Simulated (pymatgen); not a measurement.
# TiO₂ seen with X-rays and with neutrons

Anatase (TiO₂), tetragonal, space group I4₁/amd (No. 141), a = 3.784 Å and c = 9.515 Å. The two patterns below are simulations from the same structure, for Co Kα₁ radiation (1.7890 Å) and neutrons of 1.909 Å (without magnetic scattering). The axis Q = 4π sin θ/λ doesn’t depend on the wavelength, so lines of the same planes stand at the same place.

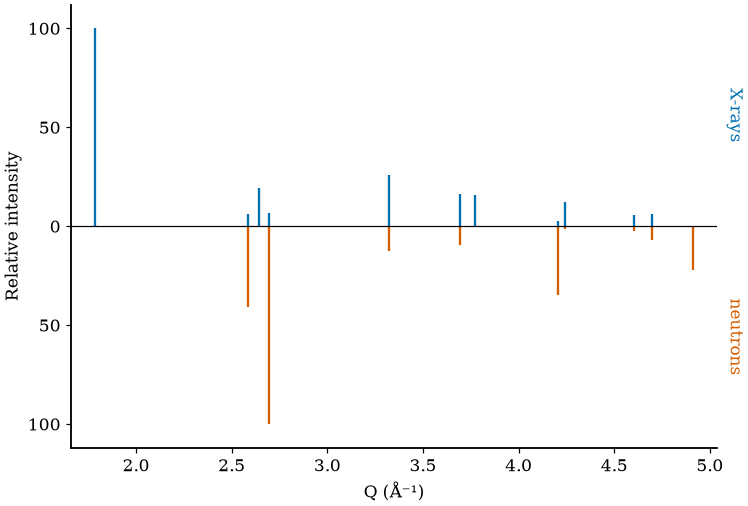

In the range that both cover, (101) (d = 3.516 Å) is the strongest line with X-rays and (112) (d = 2.332 Å) with neutrons. (112) goes from 7 % with X-rays to 100 % with neutrons. X-rays scatter from electrons, so Ti with 22 of them outweighs O with 8, and the atoms' scattering falls off towards high Q. Neutrons scatter from nuclei, without such a fall-off, and with scattering lengths that have nothing to do with the number of electrons: −3.4 fm for Ti and 5.8 fm for O. The negative sign of Ti means a phase opposite to that of the other nuclei. The X-ray pattern was computed with B factors of 0.8 to 1.0 Å², the neutron pattern with B factors of 0.3 to 0.4 Å². Both patterns are scaled to their strongest line in the range shown; lines under about 1 % are missing.

What the underlying runs cost (pymatgen, TiO2), all on 1 thread of Arm Neoverse V2, shared host:

| run | wall time |
| --- | --- |
| X-ray powder pattern | 1.2 s |
| neutron powder pattern | 1.2 s |
